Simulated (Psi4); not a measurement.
# HBr (SMILES Br) at HF/cc-pVTZ

What is the vertical ionisation energy of HBr at HF/cc-pVTZ? 

The calculation is run with Psi4 1.11.

3 further runs of the same task are left out: 2 that didn't finish, 1 set aside as unsound or not needed.

**What was measured.**

From NIST CCCBDB, for the gas: dipole moment 0.83 D.

The results are compared with them further down.

### Step 1. Starting point

The species is HBr (2 atoms), meant as a singlet with charge 0. SMILES: `Br`. Geometry: relaxed at PBE0-D4/def2-TZVP.

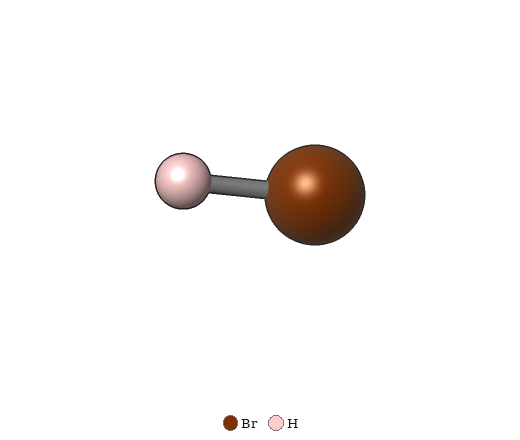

The structure, seen from a chosen angle (bromine brown, hydrogen pink).

### Step 2. Energy and forces at HF/cc-pVTZ

Input file input.inp:

```
memory 2200 mb

molecule molecule1 {
  0 1
  Br
  H 1 r2

  r2 = 1.420474
  symmetry c1
}

set basis cc-pVTZ
set puream true
set e_convergence 1e-09
set d_convergence 1e-08
set scf_type pk

energy_value, wavefunction = gradient("hf", return_wfn=True)
oeprop(wavefunction, "QUADRUPOLE", "MULLIKEN_CHARGES", "WIBERG_LOWDIN_INDICES")
print_variables()
```

Started as:

```console
$ psi4 -n 1 input.inp input.out
```

input.out:

```text
[...]
  Running in c1 symmetry.
[...]
  Nuclear repulsion =   13.038747892217669
[...]
  Multiplicity = 1
[...]
  Nalpha       = 18
  Nbeta        = 18
[...]
    Number of basis functions: 57
[...]
   @RHF iter   1: -2572.86212683032090   -1.61649e+00   1.64692e-02 ADIIS/DIIS
[...]
   @RHF iter  10: -2573.04832626396001   -1.81899e-12   8.66229e-10 DIIS
[...]
    Orbital Energies [Eh]
    ---------------------
    Doubly Occupied:
       1A   -490.034162     2A    -65.174769     3A    -58.529909
       4A    -58.528635     5A    -58.528635     6A     -9.848873
       7A     -7.460615     8A     -7.453701     9A     -7.453701
      10A     -3.204330    11A     -3.200358    12A     -3.200358
      13A     -3.191988    14A     -3.191988    15A     -1.032595
      16A     -0.580908    17A     -0.434191    18A     -0.434191
[...]
  @RHF Final Energy: -2573.04832626396001
   => Energetics <=
    Nuclear Repulsion Energy =             13.0387478922176694
    One-Electron Energy =               -3609.2063312647205748
    Two-Electron Energy =                1023.1192571085429108
    Total Energy =                      -2573.0483262639600071
[...]
  -Total Gradient:
     Atom            X                  Y                   Z
    ------   -----------------  -----------------  -----------------
       1       -0.000000000000    -0.000000000000    -0.006726285537
       2        0.000000000000     0.000000000000     0.006726285540
[...]
 Multipole Moments:
 ------------------------------------------------------------------------------------
     Multipole            Electronic (a.u.)      Nuclear  (a.u.)        Total (a.u.)
 ------------------------------------------------------------------------------------
 L = 1.  Multiply by 2.5417464519 to convert [e a0] to [Debye]
 Dipole X            :          0.0000000            0.0000000            0.0000000
 Dipole Y            :         -0.0000000            0.0000000           -0.0000000
 Dipole Z            :         -1.0658198            1.4657920            0.3999722
 Magnitude           :                                                    0.3999722
 L = 2.  Multiply by 1.3450342976 to convert [e a0^2] to [Debye ang]
 Quadrupole XX       :        -14.8816200            0.0000000          -14.8816200
 Quadrupole XY       :          0.0000000            0.0000000            0.0000000
[...]
  Mulliken Charges: (a.u.)
   Center  Symbol    Alpha    Beta     Spin     Total
       1    BR    17.56448 17.56448  0.00000 -0.12895
       2     H     0.43552  0.43552  0.00000  0.12895
   Total alpha = 18.00000, Total beta = 18.00000, Total charge =  0.00000
  Wiberg Bond Indices using Orthogonal Lowdin Orbitals:
[...]
```

Wall time 49 s (1 thread of Intel Xeon at 2.70GHz, shared host); peak memory 1 GiB.

### Step 3. The doublet cation: a single-point energy at UHF/cc-pVTZ

Input file job.py:

```python
import psi4

psi4.set_memory('2200 MB')
psi4.set_num_threads(1)
psi4.set_output_file('run.log', False)

m = psi4.geometry("""
1 2
Br    -0.603220     0.217960    -0.305050
H      0.603220    -0.217960     0.305050
symmetry c1
no_reorient
no_com
""")

psi4.set_options({
    'basis': 'cc-pVTZ',
    'reference': 'uhf',
    'puream': True,
    'e_convergence': 1e-09,
    'd_convergence': 1e-08,
    'scf_type': 'pk',
    'maxiter': 100,
})

E, wfn = psi4.energy('hf', return_wfn=True)
psi4.oeprop(wfn, 'QUADRUPOLE', 'LOWDIN_CHARGES', 'DIPOLE', title='HF')
print('E =', round(E, 9))
```

Started as:

```console
$ python job.py
```

run.log:

```text
[...]
  Running in c1 symmetry.
[...]
  Nuclear repulsion =   13.038750007487819
[...]
  Multiplicity = 2
[...]
  Nalpha       = 18
  Nbeta        = 17
[...]
    Number of basis functions: 57
[...]
   @UHF iter   1: -2572.54354090856395   -1.29790e+00   1.41061e-02 ADIIS/DIIS
[...]
   @UHF iter  12: -2572.65611477343009   -5.45697e-12   4.93317e-09 DIIS
[...]
   @S^2 Observed:                7.601490198E-01
[...]
    Orbital Energies [Eh]
    ---------------------
    Alpha Occupied:
       1A   -490.433248     2A    -65.570254     3A    -58.930523
       4A    -58.923894     5A    -58.922536     6A    -10.245839
       7A     -7.867548     8A     -7.849524     9A     -7.842337
      10A     -3.603084    11A     -3.601057    12A     -3.592360
      13A     -3.583289    14A     -3.582571    15A     -1.429061
      16A     -0.922129    17A     -0.857081    18A     -0.785985
    Alpha Virtual:
      19A     -0.157542    20A      0.029675    21A      0.097857
      22A      0.119246    23A      0.123368    24A      0.139796
      25A      0.173589    26A      0.186831    27A      0.189341
[...]
  @UHF Final Energy: -2572.65611477343009
   => Energetics <=
    Nuclear Repulsion Energy =             13.0387500074878186
    One-Electron Energy =               -3595.4038573183393055
    Two-Electron Energy =                1009.7089925374210679
    Total Energy =                      -2572.6561147734300903
  UHF NO Occupations:
  HONO-2 :   16  A 1.9994114
  HONO-1 :   17  A 1.9958823
[...]
 Multipole Moments:
 ------------------------------------------------------------------------------------
     Multipole            Electronic (a.u.)      Nuclear  (a.u.)        Total (a.u.)
 ------------------------------------------------------------------------------------
 L = 1.  Multiply by 2.5417464519 to convert [e a0] to [Debye]
 Dipole X            :         38.1765216          -38.7573002           -0.5807786
 Dipole Y            :        -13.7942287           14.0040800            0.2098513
 Dipole Z            :         19.3059711          -19.5996725           -0.2937013
 Magnitude           :                                                    0.6838141
 L = 2.  Multiply by 1.3450342976 to convert [e a0^2] to [Debye ang]
 Quadrupole XX       :        -56.2851537           46.7790825           -9.5060712
 Quadrupole XY       :         15.9940400          -16.9025709           -0.9085309
[...]
```

On the terminal:

```text
E = -2572.656114773
```

It took 20 s on 1 thread of Intel Xeon at 2.70GHz, shared host; peak memory 1 GiB.

### Step 4. Outcome

At HF/cc-pVTZ:

| quantity | value |
| --- | --- |
| singlet HBr: total energy | -2573.04833 Eh |
| singlet HBr: dipole moment | 1.02 D |
| singlet HBr: HOMO energy | -11.81 eV |
| singlet HBr: LUMO energy | 2.95 eV |
| singlet HBr: HOMO–LUMO gap | 14.77 eV |
| singlet HBr: largest force on an atom | 0.346 eV/Å |
| doublet cation: total energy | -2572.65611 Eh |
| doublet cation: HOMO energy (highest over α and β) | -20.77 eV |
| doublet cation: LUMO energy (lowest over α and β) | -9.68 eV |
| doublet cation: ⟨S²⟩ | 0.760 |
| vertical ionisation energy (to the doublet cation) | 10.673 eV |

**Reading.** The vertical ionisation energy comes to 10.67 eV (246 kcal/mol). The largest force (singlet HBr) is 0.35 eV/Å: the shape isn't a stationary point for this species at this level. The negative HOMO energy of the first species, 11.81 eV, lies 1.14 eV above that difference. At HF/cc-pVTZ: Experiment gives 0.83 D for the dipole moment (NIST CCCBDB), so the computed value is 0.19 D (22 %) too high.
